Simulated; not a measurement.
**CdTe: geometry relaxation (part 1 of 2)**

The run: geometry relaxation of CdTe (P3₁21, 6 atoms in the cell). Method and program: DFT, r2SCAN, plane waves, PAW, PAW set soft_1, no spin polarisation.

The structure derives from a Materials Project entry. Figures and captions count atoms from 1; the log counts them from 0 in places.

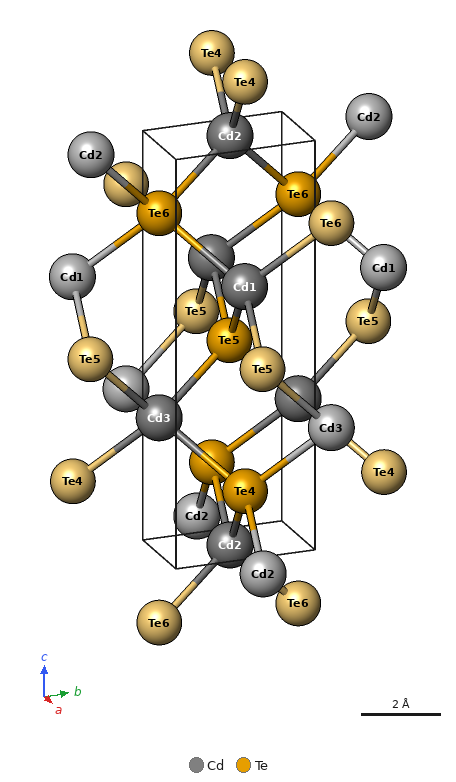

The structure as given in the input (ball-and-stick view of the cell of the calculation, seen slightly off an axis; neighbours outside the cell are drawn fainter; atoms are numbered from 1 in the order of the input). Near neighbours in the crystal (not all of them lie inside the picture): Cd has 4 Te at 2.89 to 2.91 Å; Te has 4 Cd at 2.89 to 2.91 Å.

The input
```yaml
crystal:
  lattice:
    - [4.6246684451, 0.0, 0.0]
    - [-2.3123342226, 4.0050803575, 0.0]
    - [0.0, 0.0, 10.499976]
  atoms:
    - { symbol: Cd, position: [0.0, 0.493627, 0.66666667] }
    - { symbol: Cd, position: [0.506373, 0.506373, 0.0] }
    - { symbol: Cd, position: [0.493627, 0.0, 0.33333333] }
    - { symbol: Te, position: [0.0, 0.497123, 0.16666667] }
    - { symbol: Te, position: [0.502877, 0.502877, 0.5] }
    - { symbol: Te, position: [0.497123, 0.0, 0.83333333] }
kpoints:
  mp_grid: { grid: [9, 9, 4] }
hamiltonian:
  xc: r2scan
  pseudopotentials: { kind: paw, paw: { folder: soft_1 } }
scf:
  occupations: { method: gaussian, width: 0.1 }
output:
  forces: true
  eigenvalues: true
  stress: true
relax:
  adjacent_minimum: "off"
  f_tol: 0.005
  max_steps: 80
  cell: { stress_tol: 0.05 }
```

Command:
```bash
dft run input.yaml --threads 4 --pin off --max-ram 8192MiB --backend cpu --events-out ev --progress --plain --runs-dir out
```

The program's output
```
Engine: dft, aarch64-unknown-linux-gnu
Pseudopotentials: kind: paw
Pseudopotential: Cd, paw, valence charge 20, recommended cutoff 500 eV (meta_gga), [file]
Pseudopotential: Te, paw, valence charge 16, recommended cutoff 500 eV (meta_gga), [file]
Functional definition: r2SCAN
  parameter k0 = 0.174
  parameter k1 = 0.065
  parameter a1 = 4.9479
  exchange = r2scan_x(k0 = k0, k1 = k1, a1 = a1)
  correlation = r2scan_c
Crystal: 6 atoms, lattice volume = 194.482 Å³
Basis set: ecut = 500 eV, 4965 PW (Γ), exchange–correlation on 144×144×320 points (64 copies of the dense FFT grid, shifted against one another)
Bands: 65, of which v1, the nominal top of the filled ones, is band 54 counted from 1 (53 counted from 0)
Symmetry: 6 space group operations
Space group: P3121 (ITA 152), of the structure as read, at distance tolerance 5.8e-5 Å
k-points: 43 of 324 (time reversal used)
Non-local potential: Cd, projectors of the file, l = 0: 3, l = 1: 2, l = 2: 2, l = 3: 1
Non-local potential: Te, projectors of the file, l = 0: 2, l = 1: 2, l = 2: 2, l = 3: 1
PAW form: soft (Blöchl's): semilocal exchange-correlation on the pseudo side does not see the compensation charge
PAW frozen core: Cd, regenerated for the run's functional (the file was generated under x = pbe(κ = 0.804, μ = 0.2195149727645171), c = pbe(β = 0.06672455060314922))
PAW frozen core: Te, regenerated for the run's functional (the file was generated under x = pbe(κ = 0.804, μ = 0.2195149727645171), c = pbe(β = 0.06672455060314922))
PAW one-centre angular grid: Cd, 590 points (default); XC on 160 Gauss nodes
PAW one-centre angular grid: Te, 590 points (default); XC on 160 Gauss nodes
Initial density: superposition of atomic densities (chi_scale 0.1, normalization cell, long waves kept (reshape's long-wave potential 0.00 eV rms))
Initial wavefunctions: pseudopotential atomic-orbital guess
Functional: x = r2scan, c = r2scan; τ floored in thin density (d = 2e-4 eV/Å³)
iter 1 solved again at ethr=7.06e-4 eV; its pass at ethr=3.10e-3 eV (dr2=7.63e-1 eV) is discarded
SCF iter   1: F=—  HF=-45792.045030 eV  |F-HF|=—  |Δ(HF+E_count)|=         —  Δρ=2.43e-2  dr2=7.66e-1  dr2_τ=2.01e-2  ethr=7.06e-4  ⟨swp⟩=2.7  Hψ=15379  notcnv=0
preconditioner: auto → Resta (q_TF=auto, 2.474 Å⁻¹)  ε∞=3.8  [insulator: Δε(μ)=0.249 eV  Ē_g=11.779 eV  σ=0.100 eV  W_gap=0.91  n_scr=50 (ndim 8)  ℏωp=19.6 eV  f_vac=0.042  D(μ)=0.03/eV (n_scr^D=0)  ε∞_Penn≈3.8]
SCF iter   2: F=—  HF=-45792.150951 eV  |F-HF|=—  |Δ(HF+E_count)|=   1.06e-1  Δρ=1.21e-2  dr2=2.01e-1  dr2_τ=1.69e-2  ethr=7.06e-4  ⟨swp⟩=3.3  Hψ=4920  notcnv=0  defer=1
SCF iter   3: F=—  HF=-45792.243178 eV  |F-HF|=—  |Δ(HF+E_count)|=   9.22e-2  Δρ=4.53e-3  dr2=3.31e-2  dr2_τ=6.59e-4  ethr=1.86e-4  ⟨swp⟩=2.9  Hψ=4948  notcnv=0  defer=132
SCF iter   4: F=—  HF=-45792.253848 eV  |F-HF|=—  |Δ(HF+E_count)|=   1.07e-2  Δρ=6.48e-4  dr2=5.66e-4  dr2_τ=3.15e-5  ethr=3.06e-5  ⟨swp⟩=2.0  Hψ=3835  notcnv=0  defer=132
SCF iter   5: F=—  HF=-45792.254440 eV  |F-HF|=—  |Δ(HF+E_count)|=   5.92e-4  Δρ=2.56e-4  dr2=9.21e-5  dr2_τ=4.75e-6  ethr=5.24e-7  ⟨swp⟩=2.0  Hψ=4469  notcnv=0  defer=132
SCF iter   6: F=—  HF=-45792.254538 eV  |F-HF|=—  |Δ(HF+E_count)|=   9.84e-5  Δρ=5.47e-5  dr2=6.02e-6  dr2_τ=3.29e-7  ethr=8.53e-8  ⟨swp⟩=2.0  Hψ=3886  notcnv=0  defer=132
SCF iter   7: F=—  HF=-45792.254546 eV  |F-HF|=—  |Δ(HF+E_count)|=   7.66e-6  Δρ=1.19e-5  dr2=3.27e-7  dr2_τ=4.99e-9  ethr=5.58e-9  ⟨swp⟩=2.0  Hψ=4233  notcnv=0  defer=132
SCF iter   8: F=-45792.254546 eV  HF=-45792.254546 eV  |F-HF|=7.75e-9  |Δ(HF+E_count)|=   4.50e-7  Δρ=1.59e-6  dr2=6.45e-9  dr2_τ=9.28e-11  ethr=9.26e-11  ⟨swp⟩=11.6  Hψ=13164  notcnv=0
SCF 1 converged in 8 iterations: F = -45792.254546 eV  dr2 = 6.45e-9
  greatest PAW one-centre occupation: 1.002 electrons in one spin orbital (limit 2), on the Cd atom at site 2 (counted from 0), in its partial waves of l = 0
relax step   1: F+E_penalty+E_count = -45792.25454621 eV  Δ(F+E_penalty+E_count) = +0.000e0 eV  max|allowed force component| = 8.396e-3 eV/Å  Δτ_max = 0.0000 Å  P = -1.243 GPa  Ω = 194.482 Å³  (8 SCF iters, dr2 threshold 1.00e-7 eV, accepted)
Crystal: 6 atoms, lattice volume = 185.268 Å³
Basis set: ecut = 500 eV, 4735 PW (Γ), exchange–correlation on 144×144×320 points (64 copies of the dense FFT grid, shifted against one another)
Initial density: handed on by an earlier stage of this run
Initial wavefunctions: those handed on with the density
iter 1 solved again at ethr=7.55e-6 eV; its pass at ethr=3.10e-3 eV (dr2=8.16e-3 eV) is discarded
SCF iter   1: F=—  HF=-45792.046056 eV  |F-HF|=—  |Δ(HF+E_count)|=         —  Δρ=2.07e-3  dr2=9.07e-3  dr2_τ=1.48e-1  ethr=7.55e-6  ⟨swp⟩=2.4  Hψ=14502  notcnv=0
preconditioner: auto → Resta (q_TF=auto, 2.494 Å⁻¹)  ε∞=3.9  [insulator: Δε(μ)=0.523 eV  Ē_g=11.804 eV  σ=0.100 eV  W_gap=1.00  n_scr=50 (ndim 8)  ℏωp=20.0 eV  f_vac=0.036  D(μ)=0.00/eV (n_scr^D=0)  ε∞_Penn≈3.9]
SCF iter   2: F=—  HF=-45792.271594 eV  |F-HF|=—  |Δ(HF+E_count)|=   2.26e-1  Δρ=8.92e-4  dr2=1.68e-3  dr2_τ=1.70e-4  ethr=7.55e-6  ⟨swp⟩=3.1  Hψ=6116  notcnv=0
SCF iter   3: F=—  HF=-45792.271817 eV  |F-HF|=—  |Δ(HF+E_count)|=   2.23e-4  Δρ=5.78e-4  dr2=7.68e-4  dr2_τ=1.49e-5  ethr=1.56e-6  ⟨swp⟩=2.0  Hψ=4950  notcnv=0  defer=1
SCF iter   4: F=—  HF=-45792.271973 eV  |F-HF|=—  |Δ(HF+E_count)|=   1.56e-4  Δρ=1.67e-4  dr2=5.50e-5  dr2_τ=2.55e-6  ethr=7.11e-7  ⟨swp⟩=2.0  Hψ=4222  notcnv=0  defer=1
SCF iter   5: F=—  HF=-45792.271885 eV  |F-HF|=—  |Δ(HF+E_count)|=   8.79e-5  Δρ=4.11e-5  dr2=3.16e-6  dr2_τ=8.23e-8  ethr=5.09e-8  ⟨swp⟩=2.0  Hψ=5164  notcnv=0  defer=1
SCF iter   6: F=—  HF=-45792.271889 eV  |F-HF|=—  |Δ(HF+E_count)|=   3.94e-6  Δρ=2.01e-5  dr2=1.02e-6  dr2_τ=1.06e-8  ethr=5.56e-10  ⟨swp⟩=9.1  Hψ=12423  notcnv=0
SCF iter   7: F=-45792.271889 eV  HF=-45792.271889 eV  |F-HF|=9.09e-8  |Δ(HF+E_count)|=   8.89e-8  Δρ=1.23e-5  dr2=3.14e-7  dr2_τ=2.46e-9  ethr=5.56e-10  ⟨swp⟩=4.2  Hψ=8418  notcnv=0
SCF 2 converged in 7 iterations: F = -45792.271889 eV  dr2 = 3.14e-7
relax step   2: F+E_penalty+E_count = -45792.27188878 eV  Δ(F+E_penalty+E_count) = -1.734e-2 eV  max|allowed force component| = 6.225e-3 eV/Å  Δτ_max = 0.0021 Å  P = +0.882 GPa  Ω = 185.268 Å³  energy of the carried Pulay correction = +2.882e-3 eV  (7 SCF iters, dr2 threshold 6.00e-7 eV, accepted)
Crystal: 6 atoms, lattice volume = 188.908 Å³
Basis set: ecut = 500 eV, 4773 PW (Γ), exchange–correlation on 144×144×320 points (64 copies of the dense FFT grid, shifted against one another)
iter 1 solved again at ethr=1.40e-6 eV; its pass at ethr=3.10e-3 eV (dr2=1.51e-3 eV) is discarded
SCF iter   1: F=—  HF=-45792.246633 eV  |F-HF|=—  |Δ(HF+E_count)|=         —  Δρ=9.26e-4  dr2=1.72e-3  dr2_τ=2.46e-2  ethr=1.40e-6  ⟨swp⟩=2.1  Hψ=14254  notcnv=0
preconditioner: auto → Resta (q_TF=auto, 2.486 Å⁻¹)  ε∞=3.9  [insulator: Δε(μ)=0.636 eV  Ē_g=11.705 eV  σ=0.100 eV  W_gap=1.00  n_scr=50 (ndim 8)  ℏωp=19.9 eV  f_vac=0.058  D(μ)=0.00/eV (n_scr^D=0)  ε∞_Penn≈3.9]
SCF iter   2: F=—  HF=-45792.280203 eV  |F-HF|=—  |Δ(HF+E_count)|=   3.36e-2  Δρ=3.81e-4  dr2=3.03e-4  dr2_τ=2.88e-5  ethr=1.40e-6  ⟨swp⟩=3.0  Hψ=5463  notcnv=0
SCF iter   3: F=—  HF=-45792.280130 eV  |F-HF|=—  |Δ(HF+E_count)|=   7.32e-5  Δρ=2.27e-4  dr2=1.25e-4  dr2_τ=1.87e-6  ethr=2.80e-7  ⟨swp⟩=2.0  Hψ=4989  notcnv=0
SCF iter   4: F=—  HF=-45792.280147 eV  |F-HF|=—  |Δ(HF+E_count)|=   1.69e-5  Δρ=6.87e-5  dr2=1.04e-5  dr2_τ=3.70e-7  ethr=1.16e-7  ⟨swp⟩=2.0  Hψ=3956  notcnv=0
SCF iter   5: F=-45792.280147 eV  HF=-45792.280146 eV  |F-HF|=4.19e-7  |Δ(HF+E_count)|=   3.57e-7  Δρ=1.69e-5  dr2=5.79e-7  dr2_τ=1.47e-8  ethr=5.56e-10  ⟨swp⟩=8.4  Hψ=14771  notcnv=0
SCF 3 converged in 5 iterations: F = -45792.280147 eV  dr2 = 5.79e-7
  greatest PAW one-centre occupation: 1.002 electrons in one spin orbital (limit 2), on the Cd atom at site 1 (counted from 0), in its partial waves of l = 0
relax step   3: F+E_penalty+E_count = -45792.28014657 eV  Δ(F+E_penalty+E_count) = -8.258e-3 eV  max|allowed force component| = 4.612e-3 eV/Å  Δτ_max = 0.0016 Å  P = -0.043 GPa  Ω = 188.908 Å³  energy of the carried Pulay correction = +1.727e-3 eV  (5 SCF iters, dr2 threshold 6.00e-7 eV, accepted)
Initial wavefunctions: pseudopotential atomic-orbital guess (no wavefunctions were taken with the density)
iter 1 solved again at ethr=7.03e-7 eV; its pass at ethr=3.10e-3 eV (dr2=7.60e-4 eV) is discarded
SCF iter   1: F=—  HF=-45792.278544 eV  |F-HF|=—  |Δ(HF+E_count)|=         —  Δρ=6.18e-5  dr2=1.10e-6  dr2_τ=8.58e-6  ethr=7.03e-7  ⟨swp⟩=3.1  Hψ=19395  notcnv=0
eigensolver tolerance schedule: the retry pair's looser diagonalisation over-reported the residual by 691.06 of it (diagonalisation noise at 0.19 of the residual, at the tolerance the schedule requests for it); recorded, not acted on — ethr = c·dr2/N_el stays at c = 1.0e-1
preconditioner: auto → Resta (q_TF=auto, 2.486 Å⁻¹)  ε∞=3.9  [insulator: Δε(μ)=0.590 eV  Ē_g=11.711 eV  σ=0.100 eV  W_gap=1.00  n_scr=50 (ndim 8)  ℏωp=19.9 eV  f_vac=0.055  D(μ)=0.00/eV (n_scr^D=0)  ε∞_Penn≈3.9]
SCF iter   2: F=—  HF=-45792.278473 eV  |F-HF|=—  |Δ(HF+E_count)|=   7.05e-5  Δρ=3.26e-5  dr2=3.58e-7  dr2_τ=1.10e-7  ethr=1.02e-9  ⟨swp⟩=2.0  Hψ=5187  notcnv=0
SCF iter   3: F=—  HF=-45792.278474 eV  |F-HF|=—  |Δ(HF+E_count)|=   5.87e-7  Δρ=2.79e-6  dr2=1.62e-8  dr2_τ=1.77e-9  ethr=3.32e-10  ⟨swp⟩=2.0  Hψ=5117  notcnv=0
SCF iter   4: F=—  HF=-45792.278474 eV  |F-HF|=—  |Δ(HF+E_count)|=   8.94e-9  Δρ=1.26e-6  dr2=2.53e-9  dr2_τ=8.04e-11  ethr=1.50e-11  ⟨swp⟩=2.0  Hψ=3879  notcnv=0
SCF iter   5: F=—  HF=-45792.278474 eV  |F-HF|=—  |Δ(HF+E_count)|=   1.57e-9  Δρ=3.53e-7  dr2=1.94e-10  dr2_τ=2.80e-11  ethr=2.34e-12  ⟨swp⟩=2.0  Hψ=3989  notcnv=0
SCF iter   6: F=-45792.278474 eV  HF=-45792.278474 eV  |F-HF|=2.18e-11  |Δ(HF+E_count)|=  3.64e-11  Δρ=1.32e-7  dr2=2.02e-11  dr2_τ=3.29e-12  ethr=1.00e-12  ⟨swp⟩=8.1  Hψ=12063  notcnv=0
SCF 4 converged in 6 iterations: F = -45792.278474 eV  dr2 = 2.02e-11
relax step   4: F+E_penalty+E_count = -45792.27847370 eV  Δ(F+E_penalty+E_count) = +1.673e-3 eV  max|allowed force component| = 4.622e-3 eV/Å  Δτ_max = 0.0000 Å  P = -0.046 GPa  Ω = 188.908 Å³  stress off target by 5.02e-2 GPa  SCF on the basis re-selected at this cell (its energy is not comparable with the rows above)  (6 SCF iters)
basis re-selected at this cell: Δ(F+E_penalty+E_count) = +1.673e-3 eV, ΔP = -0.003 GPa vs the last step (what re-selecting the basis moved, of the pressure what is left beyond the Pulay correction that the steps carried, after the strain that the cell walked since its last selection, with what the two solves' SCF thresholds leave and, on support functions, any second-order correction that the steps lacked; it is no measure of the basis error at this ecutwfc). This SCF's stress stands 5.02e-2 GPa from its target on what of the cell is left free (relax.cell.stress_tol is 5.00e-2 GPa) and its largest allowed force component is 4.62e-3 eV/Å (relax.f_tol is 5.00e-3 eV/Å): not within both, so this SCF does not close the relaxation
Crystal: 6 atoms, lattice volume = 188.720 Å³
iter 1 solved again at ethr=2.61e-8 eV; its pass at ethr=3.10e-3 eV (dr2=2.82e-5 eV) is discarded
SCF iter   1: F=—  HF=-45792.277890 eV  |F-HF|=—  |Δ(HF+E_count)|=         —  Δρ=1.37e-4  dr2=3.37e-5  dr2_τ=1.11e-3  ethr=2.61e-8  ⟨swp⟩=3.0  Hψ=12312  notcnv=0
preconditioner: auto → Resta (q_TF=auto, 2.486 Å⁻¹)  ε∞=3.9  [insulator: Δε(μ)=0.590 eV  Ē_g=11.716 eV  σ=0.100 eV  W_gap=1.00  n_scr=50 (ndim 8)  ℏωp=19.9 eV  f_vac=0.053  D(μ)=0.00/eV (n_scr^D=0)  ε∞_Penn≈3.9]
SCF iter   2: F=—  HF=-45792.278655 eV  |F-HF|=—  |Δ(HF+E_count)|=   7.65e-4  Δρ=5.41e-5  dr2=4.07e-6  dr2_τ=7.36e-7  ethr=2.61e-8  ⟨swp⟩=3.0  Hψ=5350  notcnv=0
SCF iter   3: F=—  HF=-45792.278585 eV  |F-HF|=—  |Δ(HF+E_count)|=   7.03e-5  Δρ=3.60e-5  dr2=1.95e-6  dr2_τ=1.32e-7  ethr=3.77e-9  ⟨swp⟩=1.0  Hψ=2795  notcnv=0
SCF iter   4: F=—  HF=-45792.278586 eV  |F-HF|=—  |Δ(HF+E_count)|=   7.51e-7  Δρ=8.84e-6  dr2=1.79e-7  dr2_τ=5.42e-9  ethr=1.81e-9  ⟨swp⟩=2.0  Hψ=5135  notcnv=0
SCF iter   5: F=—  HF=-45792.278586 eV  |F-HF|=—  |Δ(HF+E_count)|=   2.60e-8  Δρ=2.63e-6  dr2=1.52e-8  dr2_τ=5.25e-10  ethr=1.66e-10  ⟨swp⟩=2.0  Hψ=4461  notcnv=0
SCF iter   6: F=-45792.278586 eV  HF=-45792.278586 eV  |F-HF|=4.95e-10  |Δ(HF+E_count)|=   8.26e-9  Δρ=7.01e-7  dr2=7.45e-10  dr2_τ=4.64e-11  ethr=5.84e-12  ⟨swp⟩=7.8  Hψ=11230  notcnv=0
SCF 5 converged in 6 iterations: F = -45792.278586 eV  dr2 = 7.45e-10
relax step   5: F+E_penalty+E_count = -45792.27858585 eV  Δ(F+E_penalty+E_count) = -1.121e-4 eV  max|allowed force component| = 4.110e-3 eV/Å  Δτ_max = 0.0018 Å  P = -0.002 GPa  Ω = 188.720 Å³  energy of the carried Pulay correction = +5.990e-5 eV  (6 SCF iters, dr2 threshold 6.31e-9 eV, accepted)
Crystal: 6 atoms, lattice volume = 188.666 Å³
iter 1 solved again at ethr=3.32e-7 eV; its pass at ethr=3.10e-3 eV (dr2=3.59e-4 eV) is discarded
SCF iter   1: F=—  HF=-45792.267923 eV  |F-HF|=—  |Δ(HF+E_count)|=         —  Δρ=5.17e-4  dr2=4.40e-4  dr2_τ=1.73e-2  ethr=3.32e-7  ⟨swp⟩=3.0  Hψ=12142  notcnv=0
preconditioner: auto → Resta (q_TF=auto, 2.486 Å⁻¹)  ε∞=3.9  [insulator: Δε(μ)=0.592 eV  Ē_g=11.717 eV  σ=0.100 eV  W_gap=1.00  n_scr=50 (ndim 8)  ℏωp=19.9 eV  f_vac=0.054  D(μ)=0.00/eV (n_scr^D=0)  ε∞_Penn≈3.9]
SCF iter   2: F=—  HF=-45792.278646 eV  |F-HF|=—  |Δ(HF+E_count)|=   1.07e-2  Δρ=2.29e-4  dr2=7.09e-5  dr2_τ=1.04e-5  ethr=3.32e-7  ⟨swp⟩=3.0  Hψ=5401  notcnv=0
SCF iter   3: F=—  HF=-45792.278649 eV  |F-HF|=—  |Δ(HF+E_count)|=   2.95e-6  Δρ=1.56e-4  dr2=3.52e-5  dr2_τ=2.18e-6  ethr=6.57e-8  ⟨swp⟩=1.0  Hψ=2795  notcnv=0
SCF iter   4: F=—  HF=-45792.278681 eV  |F-HF|=—  |Δ(HF+E_count)|=   3.24e-5  Δρ=2.49e-5  dr2=1.71e-6  dr2_τ=3.38e-8  ethr=3.26e-8  ⟨swp⟩=2.0  Hψ=5097  notcnv=0
SCF iter   5: F=—  HF=-45792.278636 eV  |F-HF|=—  |Δ(HF+E_count)|=   4.53e-5  Δρ=6.20e-6  dr2=7.62e-8  dr2_τ=2.14e-9  ethr=1.58e-9  ⟨swp⟩=2.0  Hψ=3730  notcnv=0
SCF iter   6: F=—  HF=-45792.278636 eV  |F-HF|=—  |Δ(HF+E_count)|=   6.07e-8  Δρ=1.57e-6  dr2=3.34e-9  dr2_τ=1.66e-10  ethr=7.06e-11  ⟨swp⟩=2.0  Hψ=3965  notcnv=0
SCF iter   7: F=—  HF=-45792.278636 eV  |F-HF|=—  |Δ(HF+E_count)|=   2.39e-9  Δρ=7.82e-7  dr2=8.21e-10  dr2_τ=4.46e-11  ethr=3.09e-12  ⟨swp⟩=2.0  Hψ=5122  notcnv=0
SCF iter   8: F=-45792.278636 eV  HF=-45792.278636 eV  |F-HF|=7.28e-11  |Δ(HF+E_count)|=  1.46e-11  Δρ=1.55e-7  dr2=3.09e-11  dr2_τ=1.27e-12  ethr=1.00e-12  ⟨swp⟩=5.9  Hψ=13966  notcnv=0
SCF 6 converged in 8 iterations: F = -45792.278636 eV  dr2 = 3.09e-11
relax step   6: F+E_penalty+E_count = -45792.27863586 eV  Δ(F+E_penalty+E_count) = -5.001e-5 eV  max|allowed force component| = 8.128e-3 eV/Å  Δτ_max = 0.0073 Å  P = +0.012 GPa  Ω = 188.666 Å³  energy of the carried Pulay correction = +7.720e-5 eV  (8 SCF iters, accepted)
Crystal: 6 atoms, lattice volume = 188.717 Å³
iter 1 solved again at ethr=7.25e-7 eV; its pass at ethr=3.10e-3 eV (dr2=7.83e-4 eV) is discarded
SCF iter   1: F=—  HF=-45792.259668 eV  |F-HF|=—  |Δ(HF+E_count)|=         —  Δρ=7.11e-4  dr2=9.30e-4  dr2_τ=3.08e-2  ethr=7.25e-7  ⟨swp⟩=3.0  Hψ=11535  notcnv=0
preconditioner: auto → Resta (q_TF=auto, 2.486 Å⁻¹)  ε∞=3.9  [insulator: Δε(μ)=0.592 eV  Ē_g=11.716 eV  σ=0.100 eV  W_gap=1.00  n_scr=50 (ndim 8)  ℏωp=19.9 eV  f_vac=0.054  D(μ)=0.00/eV (n_scr^D=0)  ε∞_Penn≈3.9]
SCF iter   2: F=—  HF=-45792.278692 eV  |F-HF|=—  |Δ(HF+E_count)|=   1.90e-2  Δρ=2.57e-4  dr2=7.40e-5  dr2_τ=1.99e-5  ethr=7.25e-7  ⟨swp⟩=3.0  Hψ=5346  notcnv=0
SCF iter   3: F=—  HF=-45792.278706 eV  |F-HF|=—  |Δ(HF+E_count)|=   1.40e-5  Δρ=1.69e-4  dr2=3.54e-5  dr2_τ=3.43e-6  ethr=6.85e-8  ⟨swp⟩=1.3  Hψ=2825  notcnv=0
SCF iter   4: F=—  HF=-45792.278729 eV  |F-HF|=—  |Δ(HF+E_count)|=   2.28e-5  Δρ=3.47e-5  dr2=3.35e-6  dr2_τ=5.19e-8  ethr=3.28e-8  ⟨swp⟩=2.0  Hψ=5117  notcnv=0
SCF iter   5: F=—  HF=-45792.278706 eV  |F-HF|=—  |Δ(HF+E_count)|=   2.26e-5  Δρ=1.11e-5  dr2=2.50e-7  dr2_τ=5.20e-9  ethr=3.10e-9  ⟨swp⟩=2.0  Hψ=3754  notcnv=0
SCF iter   6: F=—  HF=-45792.278706 eV  |F-HF|=—  |Δ(HF+E_count)|=   5.45e-8  Δρ=4.50e-6  dr2=2.96e-8  dr2_τ=1.52e-9  ethr=2.32e-10  ⟨swp⟩=2.0  Hψ=4999  notcnv=0
SCF iter   7: F=-45792.278706 eV  HF=-45792.278706 eV  |F-HF|=8.29e-10  |Δ(HF+E_count)|=   6.64e-9  Δρ=5.93e-7  dr2=5.57e-10  dr2_τ=3.45e-11  ethr=3.82e-12  ⟨swp⟩=7.7  Hψ=12318  notcnv=0
SCF 7 converged in 7 iterations: F = -45792.278706 eV  dr2 = 5.57e-10
relax step   7: F+E_penalty+E_count = -45792.27870633 eV  Δ(F+E_penalty+E_count) = -7.047e-5 eV  max|allowed force component| = 9.759e-4 eV/Å  Δτ_max = 0.0099 Å  P = +0.001 GPa  Ω = 188.717 Å³  energy of the carried Pulay correction = +6.101e-5 eV  (7 SCF iters, dr2 threshold 4.13e-9 eV, accepted)
iter 1 solved again at ethr=2.79e-7 eV; its pass at ethr=3.10e-3 eV (dr2=3.02e-4 eV) is discarded
```

Run time: the run behind this (6 atoms in its input) needed 4.2 min of wall time on 4 threads of Arm Neoverse V1, with a peak memory of 1.2 GiB. The host was shared, and the program was a development build.
